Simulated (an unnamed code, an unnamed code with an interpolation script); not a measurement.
# K2PdBr4 (P4/mmm): what limits a Wannier interpolation of GW

Aim: vary the Wannier model and the GW settings for K2PdBr4 (P4/mmm) and see what the interpolated bands lose.

Main program and level: unnamed code; maximally localised Wannier functions, LDA, plane waves, PAW; PAW set soft_1.

### 1. Starting point

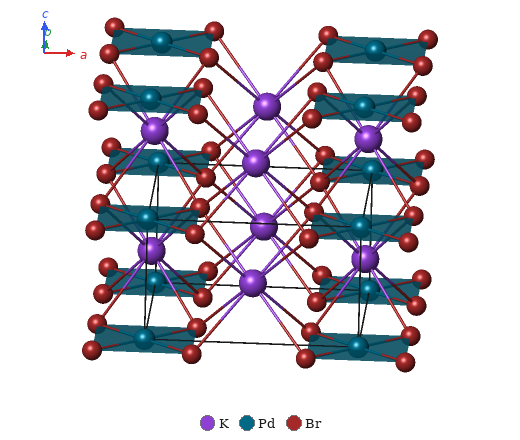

The starting structure, seen slightly off an axis (potassium purple, palladium blue, bromine red). 1×1×2 cells are drawn. Some periodic images of atoms are drawn too.

The cell and positions come from the Crystallography Open Database and are kept as given unless a step says otherwise.

### 2. Wannier model on 4×4×8

Localised functions give a small Hamiltonian that interpolates between mesh points at no cost.

File input.yaml:

```yaml
crystal:
  lattice:
    - [7.409, 0.0, 0.0]
    - [0.0, 7.409, 0.0]
    - [0.0, 0.0, 4.309]
  atoms:
    - { symbol: K, position: [0.5, 0.0, 0.5] }
    - { symbol: K, position: [0.0, 0.5, 0.5] }
    - { symbol: Pd, position: [0.0, 0.0, 0.0] }
    - { symbol: Br, position: [0.23323, 0.23323, 0.0] }
    - { symbol: Br, position: [0.76677, 0.23323, 0.0] }
    - { symbol: Br, position: [0.76677, 0.76677, 0.0] }
    - { symbol: Br, position: [0.23323, 0.76677, 0.0] }
kpoints:
  mp_grid: { grid: [2, 2, 4] }
hamiltonian:
  xc: lda
  pseudopotentials: { kind: paw, paw: { folder: soft_1 }, xc_functional: pbe }
scf:
  occupations: { method: fixed }
  n_extra_bands: 125
output:
  wannier:
    kmesh: [4, 4, 8]
    projections: [{ species: Br, l: p, shell: 4 }, { species: Pd, l: d, shell: 4 }]
    minimise: true
    write_hr: true
    seedname: w
    conv_tol: 1.0e-06
    max_iter: 20000
    stability_check: false
    disentanglement:
      window: [-2.0, 6.99]
      frozen_window: [-2.0, 3.99]
      conv_tol: 1.0e-08
```

Run with:

```bash
$ dft run input.yaml --threads 8 --pin off --max-ram 18432MiB --backend cpu --events-out ev --progress --plain --runs-dir out
```

Numbers of over 12 decimals in the logs are rounded to 6 here.

What it wrote:

```text
scf.n_extra_bands = 125 over 32 filled bands (N_el = 64.0): the run solves 157 bands
Engine: dft, x86_64-unknown-linux-gnu
Pseudopotentials: kind: paw
Pseudopotential: K, paw, valence charge 9, recommended cutoff 420 eV (normal), soft_1/K.paw
Pseudopotential: Pd, paw, valence charge 18, recommended cutoff 420 eV (normal), soft_1/Pd.paw
Pseudopotential: Br, paw, valence charge 7, recommended cutoff 420 eV (normal), soft_1/Br.paw
Functional definition: SPW92
  exchange = slater_x
  correlation = pw_c
Crystal: 7 atoms, lattice volume = 236.535 Å³
Basis set: ecut = 420 eV, 4615 PW (Γ)
Bands: 157, of which v1, the nominal top of the filled ones, is band 32 counted from 1 (31 counted from 0)
Symmetry: 16 space group operations
Space group: P4/mmm (ITA 123), of the structure as read, at distance tolerance 6.2e-5 Å
k-points: 9 of 16
Non-local potential: K, projectors of the file, l = 0: 3, l = 1: 2, l = 2: 2
Non-local potential: Pd, projectors of the file, l = 0: 2, l = 1: 2, l = 2: 2, l = 3: 1
Non-local potential: Br, projectors of the file, l = 0: 2, l = 1: 2, l = 2: 2
PAW form: soft (Blöchl's): semilocal exchange-correlation on the pseudo side does not see the compensation charge
PAW frozen core: K, regenerated for the run's functional, and the local potential with it (the file was generated under x = pbe(κ = 0.804, μ = 0.219515), c = pbe(β = 0.066725))
PAW frozen core: Pd, regenerated for the run's functional, and the local potential with it (the file was generated under x = pbe(κ = 0.804, μ = 0.219515), c = pbe(β = 0.066725))
PAW frozen core: Br, regenerated for the run's functional, and the local potential with it (the file was generated under x = pbe(κ = 0.804, μ = 0.219515), c = pbe(β = 0.066725))
PAW one-centre angular grid: K, 110 points (default); XC on 64 Gauss nodes
PAW one-centre angular grid: Pd, 590 points (default); XC on 64 Gauss nodes
PAW one-centre angular grid: Br, 110 points (default); XC on 64 Gauss nodes
Initial density: superposition of atomic densities (chi_scale 0.1, normalization cell, long waves kept (reshape's long-wave potential 0.00 eV rms))
Initial wavefunctions: pseudopotential atomic-orbital guess
Functional: x = slater, c = lda
SCF iter   1: F=—  HF=-20625.274022 eV  |F-HF|=—  |Δ(HF+E_count)|=         —  Δρ=6.60e-2  dr2=1.71e1  ethr=3.10e-3  ⟨swp⟩=4.1  Hψ=5023  notcnv=0  defer=1068
preconditioner: auto → Resta (q_TF=auto, 2.194 Å⁻¹)  ε∞=1.4  [insulator: Δε(μ)=1.012 eV  Ē_g=23.896 eV  n_scr=38 (ndim 8)  ℏωp=15.3 eV  f_vac=0.082  ε∞_Penn≈1.4]
SCF iter   2: F=—  HF=-20623.787103 eV  |F-HF|=—  |Δ(HF+E_count)|=    1.49e0  Δρ=6.40e-2  dr2=1.52e1  ethr=3.10e-3  ⟨swp⟩=3.0  Hψ=1972  notcnv=0  defer=1091
SCF iter   3: F=—  HF=-20620.761417 eV  |F-HF|=—  |Δ(HF+E_count)|=    3.03e0  Δρ=1.45e-2  dr2=4.94e-1  ethr=3.10e-3  ⟨swp⟩=2.2  Hψ=1941  notcnv=0  defer=1090
SCF iter   4: F=—  HF=-20620.551972 eV  |F-HF|=—  |Δ(HF+E_count)|=   2.09e-1  Δρ=4.79e-3  dr2=4.72e-2  ethr=7.72e-4  ⟨swp⟩=1.1  Hψ=1630  notcnv=0  defer=1078
SCF iter   5: F=—  HF=-20620.535105 eV  |F-HF|=—  |Δ(HF+E_count)|=   1.69e-2  Δρ=9.23e-4  dr2=2.62e-3  ethr=7.37e-5  ⟨swp⟩=2.0  Hψ=513  notcnv=0  defer=1106
SCF iter   6: F=—  HF=-20620.534816 eV  |F-HF|=—  |Δ(HF+E_count)|=   2.89e-4  Δρ=1.65e-4  dr2=1.31e-4  ethr=4.09e-6  ⟨swp⟩=2.0  Hψ=495  notcnv=0  defer=1105
SCF iter   7: F=—  HF=-20620.534845 eV  |F-HF|=—  |Δ(HF+E_count)|=   2.86e-5  Δρ=7.24e-5  dr2=1.85e-5  ethr=2.05e-7  ⟨swp⟩=2.0  Hψ=571  notcnv=0  defer=1072
SCF iter   8: F=—  HF=-20620.534572 eV  |F-HF|=—  |Δ(HF+E_count)|=   2.73e-4  Δρ=1.42e-5  dr2=6.10e-7  ethr=2.89e-8  ⟨swp⟩=1.0  Hψ=1413  notcnv=0  defer=1063
SCF iter   9: F=-20620.534573 eV  HF=-20620.534573 eV  |F-HF|=2.42e-9  |Δ(HF+E_count)|=   7.44e-7  Δρ=3.61e-6  dr2=2.94e-8  ethr=1.56e-10  ⟨swp⟩=15.1  Hψ=12391  notcnv=0
SCF 1 converged in 9 iterations: F = -20620.534573 eV  dr2 = 2.94e-8
[...]
NSCF: frozen V_eff on 34 k-points
the Wannier pass solved 34 of the 128 points of its mesh, and has the states at the others by symmetry: states obtained by the crystal's operations at points that were solved too leave a residual of 6.93e-13 eV (read by the count's bands and the next), within 6.67e-6 eV
SCF converged after 9 iterations
Free energy (F): -20620.534573 eV
Harris-Foulkes:  -20620.534573 eV  (|F-HF|=2.42e-9)
Internal energy: -20620.534573 eV  (E = F + TS)
E sigma→0 (E₀):  -20620.534573 eV
Fermi energy:    2.404432 eV
--- Per-component energies (eV) ---
  E_band       = -735.077041
  E_kinetic    = 1484.657017
  E_local      = -6713.662994  (includes V_loc(G=0)·N_el)
  E_nonlocal   = 621.225759
  E_hartree    = 2664.540224
  E_xc         = -1182.374559
  E_vxc        = -940.102556  (∫ρ·V_xc dr)
  E_paw        = -14075.528074  (= ΣΔE_a)
  E_vpaw       = -516.270446  (= ΣTr[D̂ρ^β])
  E_aug_tail   = 0.000186  (compensation charges beyond the density's cutoff)
  E_ewald      = -3421.413911
  E_core_change = 2.021780  (= ΣΔE_core)
  E_smearing   = -0.000000  (= −TS)
  E_closure    = 0.000000  (closes the sum)
  Σ components = -20620.534573   (vs F -20620.534573, Δ=0.00e0)
--- Band table (eV; the first three rows and the last of 9) ---
  k-point 0: bands = [... 28 lower, 1.5335, 1.9368, 2.3249, 2.3249, 4.4656, 5.8411, 7.1135, 8.5684, ... 121 higher]
  k-point 1: bands = [... 28 lower, 1.8694, 2.0002, 2.1619, 2.1619, 4.4898, 6.7469, 7.4663, 7.8161, ... 121 higher]
  k-point 2: bands = [... 28 lower, 2.0363, 2.0363, 2.0661, 2.1820, 4.5147, 6.3849, 7.9623, 8.1083, ... 121 higher]
  k-point 8: bands = [... 28 lower, 1.9543, 1.9543, 2.0438, 2.2614, 3.6551, 7.3007, 8.7972, 9.0831, ... 121 higher]
Wannier search: line search 1 of at most 20000: gauge-dependent spread (as the search counts it) 0.5382713 Å², largest recent change 7.2e-2 Å² against conv_tol 1.0e-6 Å², 0 stops escaped
```

The job ended after 17 s (8 threads of Intel Xeon at 2.60GHz (Ice Lake), shared host; peak memory 2.2 GiB).

The column dr2 measures how far the density is from self-consistency, as an energy; F and HF (Harris–Foulkes) agree once it is small.

This step gave:

- gauge-invariant spread: 25.47 Å²
- diagonal spread: 6.92e-5 Å²
- off-diagonal spread: 0.4609 Å²
- total spread: 25.94 Å²
- least projectability: 0.8127
- localisation steps: 23
- disentanglement steps: 14
- r.m.s. interpolation error: 1.80e-4 eV
- r.m.s. error near the gap: 2.23e-4 eV

Near the gap the model misses directly solved bands by 0.2 meV r.m.s. and by 2 meV at most in the window tested. This tests the starting bands, not the corrections carried with them.

### 3. Wannier model on 2×2×4

Edit input.yaml of step 2 so:

```diff
@@ -23,3 +23,3 @@
   wannier:
-    kmesh: [4, 4, 8]
+    kmesh: [2, 2, 4]
     projections: [{ species: Br, l: p, shell: 4 }, { species: Pd, l: d, shell: 4 }]
```

What it wrote:

```text
[...]
Crystal: 7 atoms, lattice volume = 236.535 Å³
Basis set: ecut = 420 eV, 4615 PW (Γ)
Bands: 157, of which v1, the nominal top of the filled ones, is band 32 counted from 1 (31 counted from 0)
Symmetry: 16 space group operations
[...]
k-points: 9 of 16
[...]
SCF iter   1: F=—  HF=-20625.274022 eV  |F-HF|=—  |Δ(HF+E_count)|=         —  Δρ=6.60e-2  dr2=1.71e1  ethr=3.10e-3  ⟨swp⟩=4.1  Hψ=5023  notcnv=0  defer=1068
[...]
SCF iter   9: F=-20620.534573 eV  HF=-20620.534573 eV  |F-HF|=2.42e-9  |Δ(HF+E_count)|=   7.44e-7  Δρ=3.61e-6  dr2=2.94e-8  ethr=1.56e-10  ⟨swp⟩=15.1  Hψ=12391  notcnv=0
SCF 1 converged in 9 iterations: F = -20620.534573 eV  dr2 = 2.94e-8
[...]
NSCF: frozen V_eff on 11 k-points
[...]
SCF converged after 9 iterations
Free energy (F): -20620.534573 eV
[...]
Internal energy: -20620.534573 eV  (E = F + TS)
E sigma→0 (E₀):  -20620.534573 eV
Fermi energy:    2.404432 eV
[...]
--- Band table (eV; the first three rows and the last of 9) ---
  k-point 0: bands = [... 28 lower, 1.5335, 1.9368, 2.3249, 2.3249, 4.4656, 5.8411, 7.1135, 8.5684, ... 121 higher]
  k-point 1: bands = [... 28 lower, 1.8694, 2.0002, 2.1619, 2.1619, 4.4898, 6.7469, 7.4663, 7.8161, ... 121 higher]
  k-point 2: bands = [... 28 lower, 2.0363, 2.0363, 2.0661, 2.1820, 4.5147, 6.3849, 7.9623, 8.1083, ... 121 higher]
  k-point 8: bands = [... 28 lower, 1.9543, 1.9543, 2.0438, 2.2614, 3.6551, 7.3007, 8.7972, 9.0831, ... 121 higher]
[...]
```

Run time: 6.7 s. Hardware: 8 threads; peak memory 1.7 GiB; 47 s of CPU time.

Numbers from this step:

```yaml
gauge_invariant_spread: 23.99 Å²
diagonal_spread: 8.40e-5 Å²
off_diagonal_spread: 0.4996 Å²
total_spread: 24.49 Å²
least_projectability: 0.8127
localisation_steps: 14
disentanglement_steps: 3
r_m_s_interpolation_error: 0.004614 eV
r_m_s_error_near_the_gap: 0.005559 eV
```

Near the gap the model misses directly solved bands by 5.6 meV r.m.s. and by 36 meV at most in the window tested. This tests the starting bands, not the corrections carried with them.

Frozen up to 1.58 eV; above it the model need not follow the bands. The electronic bands at the labelled points (eV, zero at the valence-band top; v1 is the highest filled band, c1 the lowest empty one):

```
    point     v4     v3     v2     v1    c1
        Γ  -0.87  -0.47  -0.08  -0.08  2.06
        X  -0.84  -0.65  -0.11   0.00  1.70
        M  -0.81  -0.29  -0.03  -0.03  1.08
        Γ  -0.87  -0.47  -0.08  -0.08  2.06
        Z  -0.37  -0.37  -0.34  -0.22  2.11
        R  -0.56  -0.50  -0.34  -0.16  1.78
        A  -0.45  -0.45  -0.36  -0.14  1.25
        Z  -0.37  -0.37  -0.34  -0.22  2.11
jump to X  -0.84  -0.65  -0.11   0.00  1.70
        R  -0.56  -0.50  -0.34  -0.16  1.78
jump to M  -0.81  -0.29  -0.03  -0.03  1.08
        A  -0.45  -0.45  -0.36  -0.14  1.25
```

The same for Kohn-Sham, solved directly:

```
point     v4     v3     v2     v1    c1
    Γ  -0.87  -0.47  -0.08  -0.08  2.06
    X  -0.84  -0.65  -0.11   0.00  1.70
    M  -0.81  -0.29  -0.03  -0.03  1.08
    Γ  -0.87  -0.47  -0.08  -0.08  2.06
    Z  -0.37  -0.37  -0.34  -0.22  2.11
    R  -0.56  -0.50  -0.34  -0.16  1.78
    A  -0.45  -0.45  -0.36  -0.14  1.25
    Z  -0.37  -0.37  -0.34  -0.22  2.11
    X  -0.84  -0.65  -0.11   0.00  1.70
    R  -0.56  -0.50  -0.34  -0.16  1.78
    M  -0.81  -0.29  -0.03  -0.03  1.08
    A  -0.45  -0.45  -0.36  -0.14  1.25
```

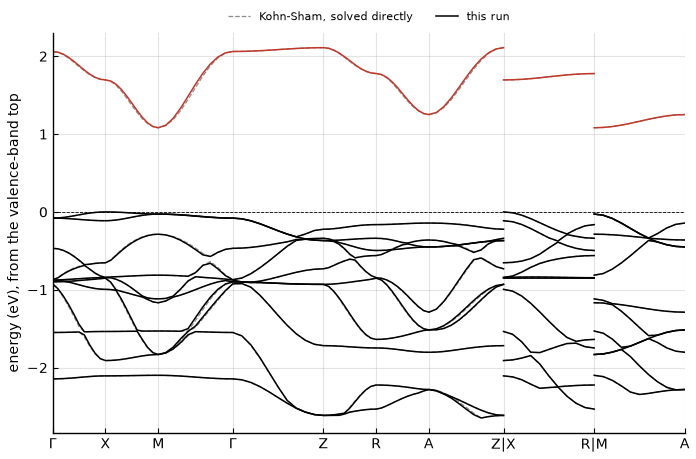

Electronic bands along the path; lines of filled and empty bands in two colours; dashed: Kohn-Sham, solved directly.

### 4. A faulty Wannier input

Edit input.yaml of step 3 so:

```diff
@@ -31,5 +31,2 @@
     stability_check: false
-    disentanglement:
-      window: [-2.0, 6.99]
-      frozen_window: [-2.0, 3.99]
-      conv_tol: 1.0e-08
+    disentanglement: { window: [-2.0, 6.99] }
```

What it wrote:

```text
[...]
Crystal: 7 atoms, lattice volume = 236.535 Å³
Basis set: ecut = 420 eV, 4615 PW (Γ)
Bands: 157, of which v1, the nominal top of the filled ones, is band 32 counted from 1 (31 counted from 0)
Symmetry: 16 space group operations
[...]
k-points: 9 of 16
[...]
SCF iter   1: F=—  HF=-20625.274022 eV  |F-HF|=—  |Δ(HF+E_count)|=         —  Δρ=6.60e-2  dr2=1.71e1  ethr=3.10e-3  ⟨swp⟩=4.1  Hψ=5023  notcnv=0  defer=1068
[...]
SCF iter   9: F=-20620.534573 eV  HF=-20620.534573 eV  |F-HF|=2.42e-9  |Δ(HF+E_count)|=   7.44e-7  Δρ=3.61e-6  dr2=2.94e-8  ethr=1.56e-10  ⟨swp⟩=15.1  Hψ=12391  notcnv=0
SCF 1 converged in 9 iterations: F = -20620.534573 eV  dr2 = 2.94e-8
[...]
SCF converged after 9 iterations
Free energy (F): -20620.534573 eV
[...]
Internal energy: -20620.534573 eV  (E = F + TS)
E sigma→0 (E₀):  -20620.534573 eV
Fermi energy:    2.404432 eV
[...]
--- Band table (eV; the first three rows and the last of 9) ---
  k-point 0: bands = [... 28 lower, 1.5335, 1.9368, 2.3249, 2.3249, 4.4656, 5.8411, 7.1135, 8.5684, ... 121 higher]
  k-point 1: bands = [... 28 lower, 1.8694, 2.0002, 2.1619, 2.1619, 4.4898, 6.7469, 7.4663, 7.8161, ... 121 higher]
  k-point 2: bands = [... 28 lower, 2.0363, 2.0363, 2.0661, 2.1820, 4.5147, 6.3849, 7.9623, 8.1083, ... 121 higher]
  k-point 8: bands = [... 28 lower, 1.9543, 1.9543, 2.0438, 2.2614, 3.6551, 7.3007, 8.7972, 9.0831, ... 121 higher]
[...]
```

Elapsed: 6.7 s, on 8 threads; peak memory 1.8 GiB.

Numbers from this step:

* gauge-invariant spread: 23.96 Å²
* diagonal spread: 1.26e-4 Å²
* off-diagonal spread: 0.4854 Å²
* total spread: 24.44 Å²
* least projectability: 0.8127
* localisation steps: 14
* disentanglement steps: 22
* r.m.s. interpolation error: 0.005168 eV
* r.m.s. error near the gap: 0.005666 eV

No frozen window. Electronic bands along the path, in eV, zero at the valence-band top; v1 is the highest filled band, c1 the lowest empty one:

```
    point     v4     v3     v2     v1    c1
        Γ  -0.86  -0.47  -0.08  -0.08  2.06
        X  -0.84  -0.65  -0.11   0.00  1.70
        M  -0.81  -0.29  -0.03  -0.03  1.08
        Γ  -0.86  -0.47  -0.08  -0.08  2.06
        Z  -0.37  -0.37  -0.34  -0.22  2.11
        R  -0.56  -0.50  -0.34  -0.16  1.78
        A  -0.45  -0.45  -0.36  -0.14  1.25
        Z  -0.37  -0.37  -0.34  -0.22  2.11
jump to X  -0.84  -0.65  -0.11   0.00  1.70
        R  -0.56  -0.50  -0.34  -0.16  1.78
jump to M  -0.81  -0.29  -0.03  -0.03  1.08
        A  -0.45  -0.45  -0.36  -0.14  1.25
```

The same for Kohn-Sham, solved directly:

(Unchanged from step 3.)

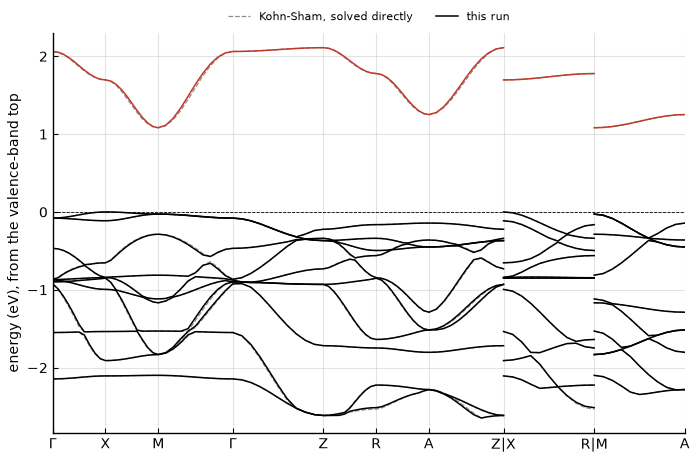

Electronic bands along the path; lines of filled and empty bands in two colours; dashed: Kohn-Sham, solved directly.

The fault put into this input: nothing frozen.

(Continued in part 2 of 2.)

[Paths, hosts, dates, memory and timing lines, banners, echoed tables and standing remarks are left out of the program output.]

[Logs are printed without paths, hosts, clocks, repeated set-up lines and the standing remarks that a program may print on its own settings, such as how far it seeks lower states.]

[Runs of the session that timed out or met a known fault of the program may be left out.]

[Hosts, paths, dates, database ids (printed as entryN), source tags and the programs' standing remarks are cut or masked in the printed files.]
